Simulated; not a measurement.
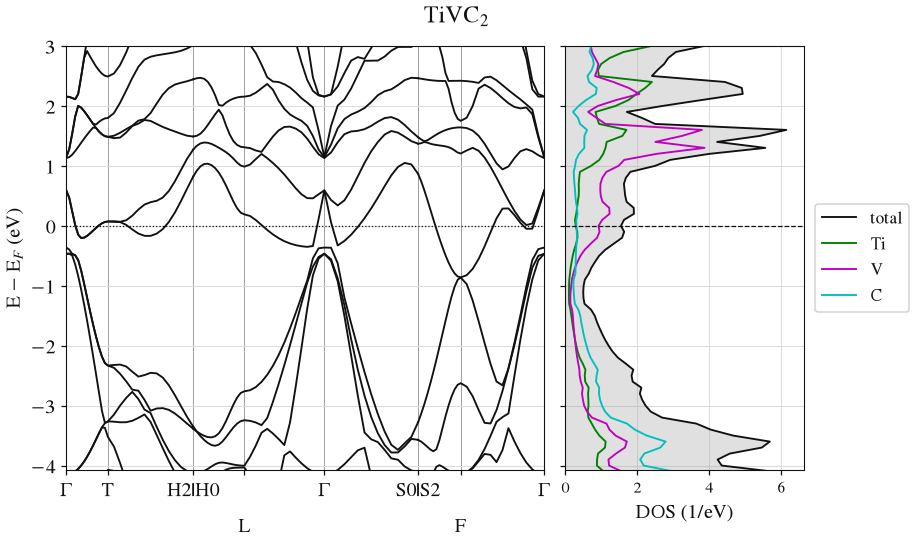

Band structure and density of states. Energies are counted from the Fermi level. The partial curves are projected on Löwdin-orthogonalised atomic shells.

### What lattice type does the k path imply?

A rhombohedral lattice: the path Γ–T–H2|H0–L–Γ–S0|S2–F–Γ runs through the special points of its Brillouin zone.

Calculation on TiVC₂, space group R-3m, 4 atoms in the cell.

Method: DFT r2SCAN, scalar-relativistic, plane waves, PAW, no spin polarisation, 18×18×18 k mesh, 500 eV cutoff, Gaussian smearing of 0.1 eV.

### Does this material conduct, going by its bands?

A metal: 2 bands cross the Fermi level along this path.

### What is the density of states at the Fermi level?

The density of states at the Fermi level is about 1.7 per eV and cell (mean within 0.25 eV), or 0.42 per atom.

The run has no spin polarisation, so a magnetic state may lie lower.

Run time: the r2SCAN single point behind this (4 atoms in its input) took 2.7 min of wall time on one thread of Intel Xeon at 2.7 GHz, with a peak memory of 1.2 GiB. The host was shared with other jobs. The program was a development build.
